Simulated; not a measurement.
# Si: one candidate of a structure search, part 3 of 3

The task: take a trial cell of Si to zero force and stress.

DFT PBE, scalar-relativistic, plane waves, PAW. The steps go on from the part before.

### 4 Relaxation on the finer mesh

The end of the coarse run is made exact in the group found at a tolerance of 0.06 Å and reduced to its primitive cell, now 1 atoms.

File input.yaml:

```yaml
crystal:
  lattice:
    - [1.7342261272, -1.8269485666, 0.0]
    - [1.7342261272, 1.8269485666, 0.0]
    - [-0.0508094391, 0.0, 2.5510465027]
  atoms:
    - { symbol: Si, position: [0.5, 0.5, 0.5] }
basis:
  ecutwfc: 420
kpoints:
  mp_grid: { grid: [22, 22, 22] }
hamiltonian:
  xc: pbe
scf:
  occupations: { method: gaussian, width: 0.1 }
output:
  forces: true
  stress: true
  eigenvalues: true
  write_density: true
  write_potential: true
  elf: true
  volumetric_format: npy
relax:
  adjacent_minimum: "off"
  f_tol: 0.01
  max_steps: 80
  cell: { stress_tol: 0.05 }
```

The run is started by

```console
dft run input.yaml --threads 1 --pin off --max-ram 2560MiB --backend cpu --events-out ev --progress --plain --runs-dir out
```

Standard output:

```text
Warning: RAYON_NUM_THREADS=1 ignored (pool sized by the plan → 1); use --threads N
Engine: dft, aarch64-unknown-linux-gnu
Pseudopotentials: kind: paw
Pseudopotential: Si, paw, valence charge 4, recommended cutoff 420 eV (normal), Si.paw
Functional definition: PBE
  parameter kappa = 0.804
  parameter beta = 0.06672455060314922
  exchange = pbe_x(kappa = kappa, mu = beta*pi^2/3)
  correlation = pbe_c(beta = beta)
Crystal: 1 atoms, lattice volume = 16.165 Å³
Basis set: ecut = 420 eV, 321 PW (Γ), exchange–correlation on 36×36×36 points (8 copies of the dense FFT grid, shifted against one another)
Bands: 6, of which v1, the nominal top of the filled ones, is band 2 counted from 1 (1 counted from 0)
Symmetry: 4 space group operations
Space group: C2/m (ITA 12), of the structure as read, at distance tolerance 2.5e-5 Å
k-points: 2796 of 10648
Non-local potential: Si, projectors of the file, l = 0: 2, l = 1: 2, l = 2: 2
PAW form: soft (Blöchl's): semilocal exchange-correlation on the pseudo side does not see the compensation charge
PAW one-centre angular grid: Si, 110 points (default); XC on 64 Gauss nodes
Initial density: superposition of atomic densities (neutral atoms: chi_scale 0, normalization atom), corrected by the library's trained network
Initial wavefunctions: pseudopotential atomic-orbital guess
Functional: x = pbe(κ = 0.804, μ = 0.2195149727645171), c = pbe(β = 0.06672455060314922)
SCF iter   1: F=—  HF=-635.457061 eV  |F-HF|=—  |Δ(HF+E_count)|=         —  Δρ=1.43e-3  dr2=1.78e-4  ethr=1.77e-3  ⟨swp⟩=5.2  Hψ=158526  notcnv=0
preconditioner: auto → none  [metal: Δε(μ)=0.000 eV  Ē_g=13.439 eV  σ=0.100 eV  W_gap=0.00  n_scr=0 (ndim 8)  ℏωp=18.5 eV  f_vac=0.000  D(μ)=0.49/eV (n_scr^D=0)]
SCF iter   2: F=—  HF=-635.457196 eV  |F-HF|=—  |Δ(HF+E_count)|=   1.35e-4  Δρ=7.75e-4  dr2=6.26e-5  ethr=4.45e-6  ⟨swp⟩=1.8  Hψ=41641  notcnv=0
SCF iter   3: F=—  HF=-635.457226 eV  |F-HF|=—  |Δ(HF+E_count)|=   3.00e-5  Δρ=1.38e-4  dr2=4.10e-6  ethr=1.57e-6  ⟨swp⟩=2.4  Hψ=21779  notcnv=0
SCF iter   4: F=—  HF=-635.457225 eV  |F-HF|=—  |Δ(HF+E_count)|=   1.27e-6  Δρ=4.74e-5  dr2=4.58e-7  ethr=1.02e-7  ⟨swp⟩=1.0  Hψ=16531  notcnv=0
iter 5 did not close the SCF: its close was put off for the readings that it lacked (scf_convergence_deferred on its scf_iter line)
SCF iter   5: F=-635.457225 eV  HF=-635.457225 eV  |F-HF|=5.07e-9  |Δ(HF+E_count)|=   1.49e-7  Δρ=7.68e-6  dr2=1.31e-8  ethr=1.15e-8  ⟨swp⟩=2.0  Hψ=22142  notcnv=0
SCF iter   6: F=-635.457225 eV  HF=-635.457225 eV  |F-HF|=2.23e-11  |Δ(HF+E_count)|=   3.85e-9  Δρ=8.33e-7  dr2=1.51e-10  ethr=3.26e-10  ⟨swp⟩=4.2  Hψ=67330  notcnv=0
SCF 1 converged in 6 iterations: F = -635.457225 eV  dr2 = 1.51e-10
relax step   1: F+E_penalty+E_count = -635.45722476 eV  Δ(F+E_penalty+E_count) = +0.000e0 eV  max|allowed force component| = 0.000e0 eV/Å  Δτ_max = 0.0000 Å  P = +0.395 GPa  Ω = 16.165 Å³  (6 SCF iters, dr2 threshold 1.00e-7 eV, accepted)
Crystal: 1 atoms, lattice volume = 16.223 Å³
Basis set: ecut = 420 eV, 325 PW (Γ), exchange–correlation on 36×36×36 points (8 copies of the dense FFT grid, shifted against one another)
Initial density: handed on by an earlier stage of this run
Initial wavefunctions: those handed on with the density
iter 1 solved again at ethr=2.82e-6 eV; its pass at ethr=3.10e-3 eV (dr2=1.13e-4 eV) is discarded
SCF iter   1: F=—  HF=-635.459537 eV  |F-HF|=—  |Δ(HF+E_count)|=         —  Δρ=9.75e-4  dr2=1.14e-4  ethr=2.82e-6  ⟨swp⟩=2.3  Hψ=173711  notcnv=0
preconditioner: auto → none  [metal: Δε(μ)=0.002 eV  Ē_g=13.417 eV  σ=0.100 eV  W_gap=0.01  n_scr=0 (ndim 8)  ℏωp=18.4 eV  f_vac=0.000  D(μ)=0.46/eV (n_scr^D=0)]
SCF iter   2: F=—  HF=-635.459525 eV  |F-HF|=—  |Δ(HF+E_count)|=   1.22e-5  Δρ=4.45e-4  dr2=2.08e-5  ethr=2.82e-6  ⟨swp⟩=1.0  Hψ=16776  notcnv=0
SCF iter   3: F=—  HF=-635.459501 eV  |F-HF|=—  |Δ(HF+E_count)|=   2.45e-5  Δρ=4.17e-5  dr2=1.50e-7  ethr=5.19e-7  ⟨swp⟩=1.0  Hψ=16776  notcnv=0
SCF iter   4: F=-635.459501 eV  HF=-635.459501 eV  |F-HF|=2.10e-10  |Δ(HF+E_count)|=   5.44e-8  Δρ=2.86e-6  dr2=6.79e-10  ethr=2.50e-9  ⟨swp⟩=7.9  Hψ=87143  notcnv=0
SCF 2 converged in 4 iterations: F = -635.459501 eV  dr2 = 6.79e-10
relax step   2: F+E_penalty+E_count = -635.45950063 eV  Δ(F+E_penalty+E_count) = -2.276e-3 eV  max|allowed force component| = 0.000e0 eV/Å  Δτ_max = 0.0000 Å  P = +0.095 GPa  Ω = 16.223 Å³  energy of the carried Pulay correction = -8.585e-6 eV  (4 SCF iters, dr2 threshold 1.00e-7 eV, accepted)
Crystal: 1 atoms, lattice volume = 16.226 Å³
Basis set: ecut = 420 eV, 311 PW (Γ), exchange–correlation on 36×36×36 points (8 copies of the dense FFT grid, shifted against one another)
iter 1 solved again at ethr=1.22e-5 eV; its pass at ethr=3.10e-3 eV (dr2=4.90e-4 eV) is discarded
SCF iter   1: F=—  HF=-635.460938 eV  |F-HF|=—  |Δ(HF+E_count)|=         —  Δρ=2.04e-3  dr2=4.98e-4  ethr=1.22e-5  ⟨swp⟩=1.8  Hψ=178186  notcnv=0
preconditioner: auto → none  [metal: Δε(μ)=0.002 eV  Ē_g=13.419 eV  σ=0.100 eV  W_gap=0.01  n_scr=0 (ndim 8)  ℏωp=18.4 eV  f_vac=0.000  D(μ)=0.45/eV (n_scr^D=0)]
SCF iter   2: F=—  HF=-635.460890 eV  |F-HF|=—  |Δ(HF+E_count)|=   4.83e-5  Δρ=9.33e-4  dr2=9.05e-5  ethr=1.22e-5  ⟨swp⟩=1.0  Hψ=16776  notcnv=0
SCF iter   3: F=—  HF=-635.460868 eV  |F-HF|=—  |Δ(HF+E_count)|=   2.19e-5  Δρ=9.04e-5  dr2=7.07e-7  ethr=2.26e-6  ⟨swp⟩=1.0  Hψ=16776  notcnv=0
SCF iter   4: F=-635.460868 eV  HF=-635.460868 eV  |F-HF|=9.44e-10  |Δ(HF+E_count)|=   3.57e-7  Δρ=6.63e-6  dr2=3.92e-9  ethr=2.50e-9  ⟨swp⟩=8.9  Hψ=108824  notcnv=0
SCF 3 converged in 4 iterations: F = -635.460868 eV  dr2 = 3.92e-9
relax step   3: F+E_penalty+E_count = -635.46086822 eV  Δ(F+E_penalty+E_count) = -1.368e-3 eV  max|allowed force component| = 0.000e0 eV/Å  Δτ_max = 0.0000 Å  P = +0.080 GPa  Ω = 16.226 Å³  energy of the carried Pulay correction = -1.240e-5 eV  (4 SCF iters, dr2 threshold 1.00e-7 eV, accepted)
Crystal: 1 atoms, lattice volume = 16.242 Å³
Basis set: ecut = 420 eV, 305 PW (Γ), exchange–correlation on 36×36×36 points (8 copies of the dense FFT grid, shifted against one another)
iter 1 solved again at ethr=4.21e-7 eV; its pass at ethr=3.10e-3 eV (dr2=1.68e-5 eV) is discarded
SCF iter   1: F=—  HF=-635.461053 eV  |F-HF|=—  |Δ(HF+E_count)|=         —  Δρ=4.18e-4  dr2=1.67e-5  ethr=4.21e-7  ⟨swp⟩=2.2  Hψ=168123  notcnv=0
preconditioner: auto → none  [metal: Δε(μ)=0.011 eV  Ē_g=13.413 eV  σ=0.100 eV  W_gap=0.06  n_scr=0 (ndim 8)  ℏωp=18.4 eV  f_vac=0.000  D(μ)=0.45/eV (n_scr^D=0)]
SCF iter   2: F=—  HF=-635.461029 eV  |F-HF|=—  |Δ(HF+E_count)|=   2.46e-5  Δρ=2.08e-4  dr2=4.06e-6  ethr=4.17e-7  ⟨swp⟩=1.0  Hψ=16776  notcnv=0
SCF iter   3: F=-635.461029 eV  HF=-635.461029 eV  |F-HF|=8.16e-10  |Δ(HF+E_count)|=   6.13e-7  Δρ=4.12e-6  dr2=1.24e-9  ethr=2.50e-9  ⟨swp⟩=6.3  Hψ=76686  notcnv=0
SCF 4 converged in 3 iterations: F = -635.461029 eV  dr2 = 1.24e-9
relax step   4: F+E_penalty+E_count = -635.46102913 eV  Δ(F+E_penalty+E_count) = -1.609e-4 eV  max|allowed force component| = 0.000e0 eV/Å  Δτ_max = 0.0000 Å  P = -0.022 GPa  Ω = 16.242 Å³  energy of the carried Pulay correction = -1.367e-5 eV  (3 SCF iters, dr2 threshold 1.00e-7 eV, accepted)
Initial wavefunctions: pseudopotential atomic-orbital guess (no wavefunctions were taken with the density)
iter 1 solved again at ethr=1.19e-7 eV; its pass at ethr=3.10e-3 eV (dr2=4.77e-6 eV) is discarded
SCF iter   1: F=—  HF=-635.461103 eV  |F-HF|=—  |Δ(HF+E_count)|=         —  Δρ=2.84e-5  dr2=1.25e-8  ethr=1.19e-7  ⟨swp⟩=3.1  Hψ=207606  notcnv=0
preconditioner: auto → none  [metal: Δε(μ)=0.012 eV  Ē_g=13.413 eV  σ=0.100 eV  W_gap=0.06  n_scr=0 (ndim 8)  ℏωp=18.4 eV  f_vac=0.000  D(μ)=0.45/eV (n_scr^D=0)]
SCF iter   2: F=—  HF=-635.461078 eV  |F-HF|=—  |Δ(HF+E_count)|=   2.57e-5  Δρ=1.45e-5  dr2=3.14e-9  ethr=3.13e-10  ⟨swp⟩=2.0  Hψ=22550  notcnv=0
SCF iter   3: F=—  HF=-635.461078 eV  |F-HF|=—  |Δ(HF+E_count)|=   5.47e-8  Δρ=1.28e-6  dr2=5.31e-11  ethr=7.86e-11  ⟨swp⟩=2.0  Hψ=22409  notcnv=0
SCF iter   4: F=-635.461078 eV  HF=-635.461078 eV  |F-HF|=8.64e-12  |Δ(HF+E_count)|=  2.68e-10  Δρ=4.18e-7  dr2=9.35e-12  ethr=1.00e-12  ⟨swp⟩=5.2  Hψ=51985  notcnv=0
SCF 5 converged in 4 iterations: F = -635.461078 eV  dr2 = 9.35e-12
relax step   5: F+E_penalty+E_count = -635.46107772 eV  Δ(F+E_penalty+E_count) = -4.858e-5 eV  max|allowed force component| = 0.000e0 eV/Å  Δτ_max = 0.0000 Å  P = -0.019 GPa  Ω = 16.242 Å³  stress off target by 2.77e-2 GPa  SCF on the basis re-selected at this cell (its energy is not comparable with the rows above)  (4 SCF iters)
basis re-selected at this cell: Δ(F+E_penalty+E_count) = -4.858e-5 eV, ΔP = +0.004 GPa vs the last step (what re-selecting the basis moved, of the pressure what is left beyond the Pulay correction that the steps carried, after the strain that the cell walked since its last selection, with what the two solves' SCF thresholds leave and, on support functions, any second-order correction that the steps lacked; it is no measure of the basis error at this ecutwfc). This SCF's stress stands 2.77e-2 GPa from its target on what of the cell is left free (relax.cell.stress_tol is 5.00e-2 GPa) and its largest allowed force component is 0.00e0 eV/Å (relax.f_tol is 1.00e-2 eV/Å): within both
SCF converged after 4 iterations
Free energy (F): -635.461078 eV
Harris-Foulkes:  -635.461078 eV  (|F-HF|=8.64e-12)
Internal energy: -635.458846 eV  (E = F + TS)
E sigma→0 (E₀):  -635.459962 eV
Entropy (-TS):   -0.002232 eV (-2.232 meV/atom)
Fermi energy:    8.770234 eV
--- Per-component energies (eV) ---
  E_band       = 14.030578
  E_kinetic    = 40.260458
  E_local      = -6.255907  (includes V_loc(G=0)·N_el)
  E_nonlocal   = 25.655668
  E_hartree    = 1.807222
  E_xc         = -55.470688
  E_vxc        = -47.125550  (∫ρ·V_xc dr)
  E_paw        = -512.393946  (= ΣΔE_a)
  E_vpaw       = -2.118539  (= ΣTr[D̂ρ^β])
  E_aug_tail   = 0.000007  (compensation charges beyond the density's cutoff)
  E_ewald      = -129.061659
  E_smearing   = -0.002232  (= −TS)
  E_closure    = -0.000000  (closes the sum)
  Σ components = -635.461078   (vs F -635.461078, Δ=0.00e0)
--- Forces (eV/Å), atoms counted from 1 ---
  atom   1  Si     0.00000000     0.00000000     0.00000000
  max |Σ_I F_I| component: 4.93e-32 eV/Å
--- Stress (GPa, compression-positive) ---
       -0.027644       0.000000      -0.000470
        0.000000      -0.022847      -0.000000
       -0.000470      -0.000000      -0.006063
  P = ⅓ Tr σ = -0.0189 GPa (-0.189 kbar)
--- Band table (eV; the first three rows and the last of 2796) ---
  k-point 0: bands = ["-4.4405", "16.1663", "16.1698", "16.3864", "16.3871", "16.3977"]
  k-point 1: bands = ["-4.3947", "14.7276", "16.2031", "16.4244", "16.4250", "17.7696"]
  k-point 2: bands = ["-4.2575", "13.1607", "16.3133", "16.5379", "16.5386", "19.1089"]
  k-point 2795: bands = ["9.2690", "9.2722", "9.2742", "12.2341", "13.8616", "13.8636"]
--- Relaxed structure (4 steps of the walk, 4 accepted, 1 SCFs on fresh bases) ---
  F+E_penalty+E_count = -635.46107772 eV   max|allowed force component| = 0.000e0 eV/Å   (the final SCF, on the basis selected at the relaxed cell)
  cell:  # Å, volume = 16.2423 Å³
    - [1.7909065407403588, -1.7907990000856215, 0.01819870430195364]
    - [1.7909065407403588, 1.7907990000856215, 0.018198704301953646]
    - [-0.025699771877112705, 6.363242350425409e-18, 2.53194150544784]
  atoms:
    - { symbol: Si, position: [0.5, 0.5, 0.5] }
```

Wall time 2.4 min (1 thread of Arm Neoverse V1, shared host); peak memory 0.72 GiB.

Relaxation path:

| step | energy from step 1 (eV/cell) | largest force component (eV/Å) | pressure (GPa) | volume (Å³) |
| --- | --- | --- | --- | --- |
| 1 | 0.0000 | 0.0000 | 0.39 | 16.17 |
| 2 | -0.0023 | 0.0000 | 0.09 | 16.22 |
| 3 | -0.0036 | 0.0000 | 0.08 | 16.23 |
| 4 | -0.0038 | 0.0000 | -0.02 | 16.24 |
| 5 | -0.0039 | 0.0000 | -0.02 | 16.24 |

Step 1 is the start. Step 5 repeats the geometry before it on a plane-wave basis chosen anew for that cell, so its energy need not be comparable with the rows above.

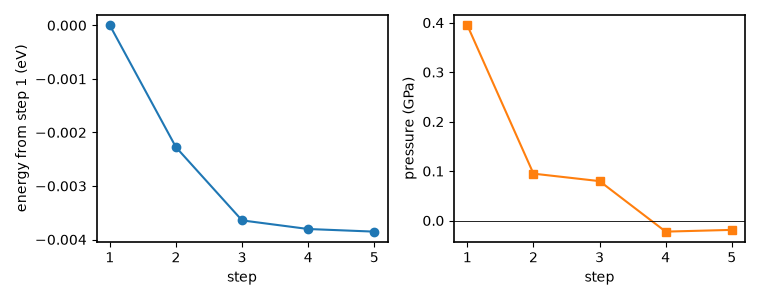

Energy and pressure along the relaxation.

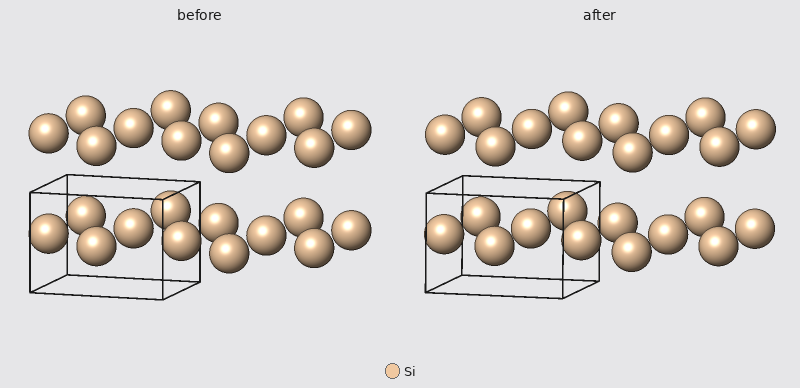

Before and after, at one scale. The change is too small to see at this scale.

Lengths and angles in the start's conventional setting:

|  | before | after | change |
| --- | --- | --- | --- |
| a (Å) | 3.468 | 3.582 | +3.3 % |
| b (Å) | 3.654 | 3.582 | -2.0 % |
| c (Å) | 2.552 | 2.532 | -0.8 % |
| β (°) | 91.14 | 90.00 | -1.3 % |
| volume (Å³/atom) | 16.17 | 16.24 | +0.5 % |
| shortest distance (Å) | 2.519 | 2.532 | +0.5 % |
| space group (0.01 Å) | C2/m | Pm-3m | changed |

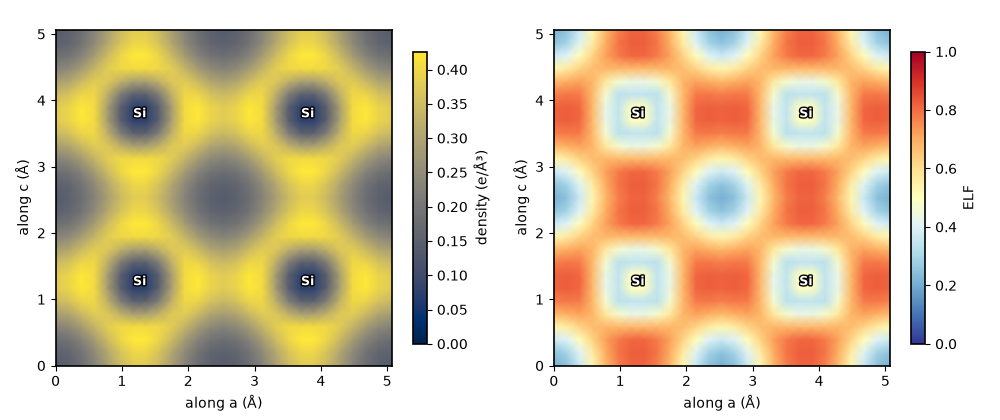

Density (left) and ELF (right) in a lattice plane of the grid's cell (edges 2.53 and 2.53 Å, at 0.500 of the third edge), which holds Si. Only atoms in the plane are labelled. Both are smooth fields of the valence electrons: close to the nuclei they are not physical.

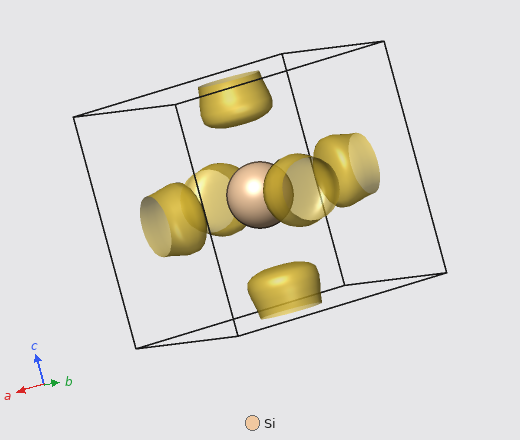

Surface of ELF = 0.76, drawn in one cell.

Outside the cores ELF peaks at 0.82 on the Si–Si line, 1.1 Å from Si.

### 5 Changed: dispersion d4

Edit input.yaml of step 4 so:

```diff
@@ -13,2 +13,3 @@
   xc: pbe
+  dispersion: d4
 scf:
@@ -17,8 +18,4 @@
   forces: true
+  eigenvalues: true
   stress: true
-  eigenvalues: true
-  write_density: true
-  write_potential: true
-  elf: true
-  volumetric_format: npy
 relax:
```

The run is started by

```console
dft run input.yaml --threads 1 --pin off --max-ram 2560MiB --backend cpu --events-out ev --progress --plain --runs-dir out
```

Standard output (excerpt; [...] marks lines left out):

```text
Warning: RAYON_NUM_THREADS=1 ignored (pool sized by the plan → 1); use --threads N
[...]
[... 3 set-up lines as earlier in the session ...]
[...]
Crystal: 1 atoms, lattice volume = 16.165 Å³
Basis set: ecut = 420 eV, 321 PW (Γ), exchange–correlation on 36×36×36 points (8 copies of the dense FFT grid, shifted against one another)
[...]
--- Relaxed structure (5 steps of the walk, 5 accepted, 1 SCFs on fresh bases) ---
  F+E_penalty+E_count = -635.86952477 eV   max|allowed force component| = 0.000e0 eV/Å   (the final SCF, on the basis selected at the relaxed cell)
  cell:  # Å, volume = 15.6714 Å³
    - [1.7694188905922144, -1.770091491822822, 0.01782834220854443]
    - [1.7694188905922144, 1.770091491822822, 0.01782834220854445]
    - [-0.025615028298305406, 1.6490983612769075e-17, 2.5015339775977083]
  atoms:
    - { symbol: Si, position: [0.5, 0.5, 0.49999999999999994] }
```

It took 2.8 min on 1 thread of Arm Neoverse V1, shared host; peak memory 0.72 GiB.

| run | ending | energy change | pressure (GPa) | gap (eV) | force (eV/Å) | cycles | time |
| --- | --- | --- | --- | --- | --- | --- | --- |
| step 4 | converged | 0 | 0.0 | 0.00 | 0.00 | - | 2.4 min |
| variant | converged | -408.4 meV/atom (offset of the dispersion model) | 0.0 | 0.00 | 0.00 | - | 2.8 min |

Changing the dispersion term moves the energy by -408.4 meV/atom, and the final volume goes from 16.24 to 15.67 Å³. The dispersion term adds attraction between atoms.

### 6 Results

What follows sums up all 3 parts. Changes of volume or cell count from the first structure of part 1.

```
                              quantity                                                                      value
symmetry at the end (tolerance 0.05 Å)                                                space group Pm-3m (No. 221)
                     conventional cell  a = 2.532 Å, b = 2.532 Å, c = 2.532 Å, α = 90.00°, β = 90.00°, γ = 90.00°
                                volume                                                              16.24 Å³/atom
        energy over the standard state                                                              +0.35 eV/atom
                       gap on the mesh                                                               none (metal)
```

**Reading.** The symmetry goes from space group P-1 (No. 2) to space group Pm-3m (No. 221), and the volume per atom grows by 38.6 % from the first guess. It lies above the element's standard state, so it is metastable at best. No finished test with a distortion of lower symmetry is shown, so the end may be a saddle point.
